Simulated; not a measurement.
# How volume shifts the phonons of Ga₂Pt

Ga₂Pt (space group Fm3̄m, No. 225), a = 5.919 Å. Phonons computed with PBEsol in the unnamed code at this volume V and at 0.97 and 1.03 V.

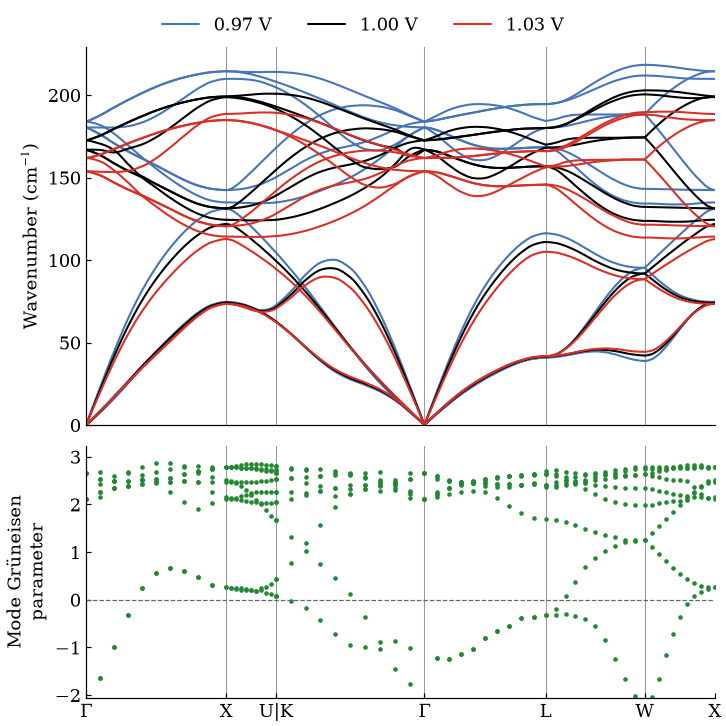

From 97 to 103 % of the volume the highest frequency goes from 218 cm⁻¹ to 190 cm⁻¹. Not every branch softens on expansion: branch 2 between Γ and L, about 50 % of the way from Γ hardens. The lower panel gives the mode Grüneisen parameters, −d ln ω / d ln V, one dot for each branch and wavevector. Their median on this path is 2.41. The lowest, −2.2, is negative: that mode hardens when the crystal expands.

Measured cost of this study's runs, whether or not they are used above (unnamed code, PBEsol, Ga2Pt, 3 atoms, cutoff 420 eV), all on 4 threads of Intel Xeon 6975P-C (Granite Rapids), shared host:

| run | k-mesh | q-mesh | runs | wall time |
| --- | --- | --- | --- | --- |
| SCF | 6×6×6 | – | 1 | 0.55 s |
| cell relaxation | 12×12×12 | – | 2 | 3.1 to 3.4 s each |
| DFPT phonons | 12×12×12 | – | 1 | 10 s |
| DFPT phonons | 12×12×12 | 4×4×4 | 3 | 4.5 to 5.1 min each |
| SCF | 12×12×12 | – | 2 | 0.9 to 0.92 s each |
